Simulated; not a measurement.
System: MoS₂, space group P6_3/mmc (No. 194).

Starting cell:
```yaml
crystal:
  lattice:
    - [3.17303, 0.00000, 0.00000]
    - [-1.58651, 2.74792, 0.00000]
    - [0.00000, 0.00000, 12.43573]
  atoms:
    - { symbol: Mo, position: [0.66667, 0.33333, 0.25000] }
    - { symbol: Mo, position: [0.33333, 0.66667, 0.75000] }
    - { symbol: S, position: [0.33333, 0.66667, 0.37510] }
    - { symbol: S, position: [0.66667, 0.33333, 0.87510] }
    - { symbol: S, position: [0.33333, 0.66667, 0.12490] }
    - { symbol: S, position: [0.66667, 0.33333, 0.62490] }
```

Method: Born effective charges by linear response at the zone centre, in units of the proton charge, Cartesian axes of the given cell; DFT, r2SCAN, plane waves, PAW. Level: r2SCAN, no spin polarisation.

periodic directions 3; potentials PAW; wave cutoff 500 eV; k mesh 9×9×2.

Describe the result: the mean Born effective charge of each atom. The cases: Mo 1; Mo 2; S 1; S 2; S 3; S 4.

Mo 1 and Mo 2 share the largest size, 0.75 e, and the charges add up to 0.00 e. Mo 1 and Mo 2 are equally anisotropic; for Mo 1: its diagonal components run from −0.88 to −0.50 e.

```json
{"atom": "Mo 1", "mean Born effective charge (e)": "-0.75", "Born charge xx (e)": "-0.876", "Born charge zz (e)": "-0.503"}
{"atom": "Mo 2", "mean Born effective charge (e)": "-0.75", "Born charge xx (e)": "-0.876", "Born charge zz (e)": "-0.503"}
{"atom": "S 1", "mean Born effective charge (e)": "0.38", "Born charge xx (e)": "0.438", "Born charge zz (e)": "0.252"}
{"atom": "S 2", "mean Born effective charge (e)": "0.38", "Born charge xx (e)": "0.438", "Born charge zz (e)": "0.252"}
{"atom": "S 3", "mean Born effective charge (e)": "0.38", "Born charge xx (e)": "0.438", "Born charge zz (e)": "0.252"}
{"atom": "S 4", "mean Born effective charge (e)": "0.38", "Born charge xx (e)": "0.438", "Born charge zz (e)": "0.252"}
```

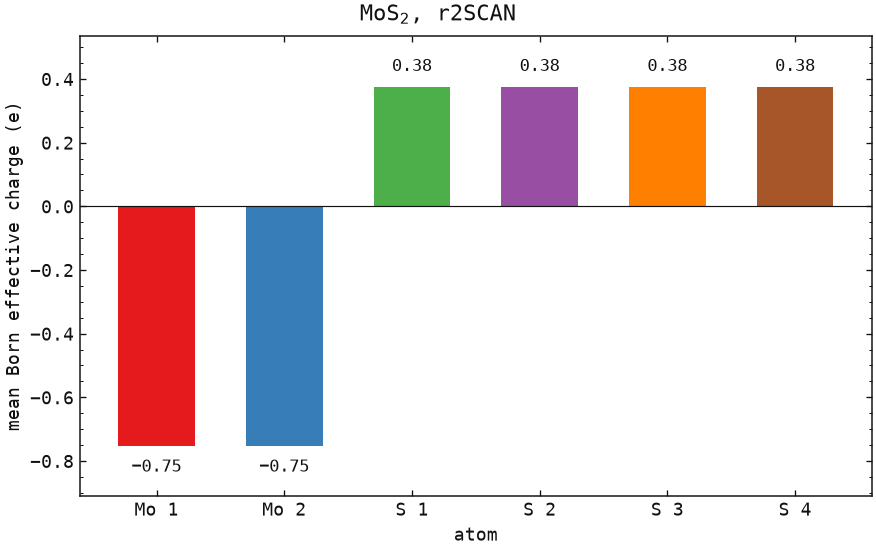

Limits of the calculation: structure snapped to symmetry.

Timing: the run behind this (6 atoms in its input) needed 36 s of wall time on 4 threads of AMD EPYC 9R45 (Zen 5), with a peak memory of 1.9 GiB. Launch command: `dft run input.yaml --threads 4 --pin off --max-ram 5529MiB --backend cpu --events-out ev --progress --plain --runs-dir out`. The host was shared with other jobs. The program was a development build.
